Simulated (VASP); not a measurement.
# The crystal structure of ScAs

ScAs, cubic, space group Fm3̄m (No. 225), a = 5.467 Å. The picture shows the structure after relaxing cell and atoms with r²SCAN with rVV10 dispersion in VASP.

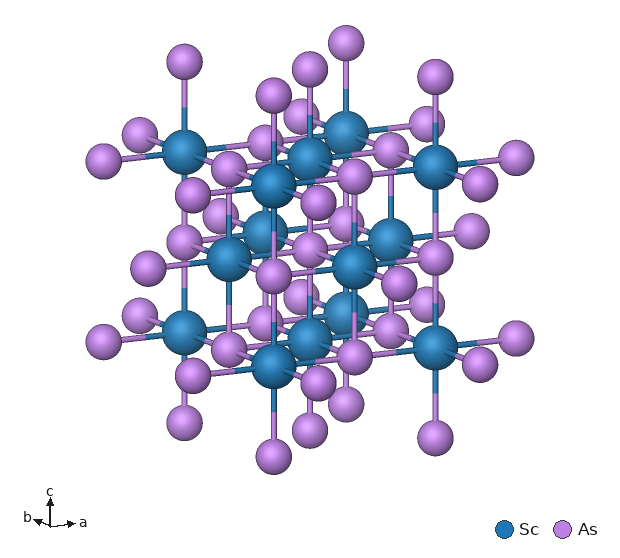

Atoms beyond the cell are drawn where they complete the neighbours of those inside.

## Read from the plot

1. By how many As atoms is Sc surrounded, and in which shape?
2. And seen from As: to which atoms is it bound?
3. Which formula do these two numbers give?

## Answers

1. Six As, at the corners of a regular octahedron, 2.73 Å away.
2. To six Sc.
3. Each Sc has 6 bonds to As and each As has 6 to Sc, so there is 6/6 = 1 As for each Sc: ScAs.

Cost of the run (VASP, cell relaxation, r2SCAN+rVV10, ScAs, 2 atoms, k-mesh 8×8×8, cutoff 450 eV): 2.3 min of wall time on 2 MPI ranks of AMD EPYC 7R43 (Zen 3), shared host.
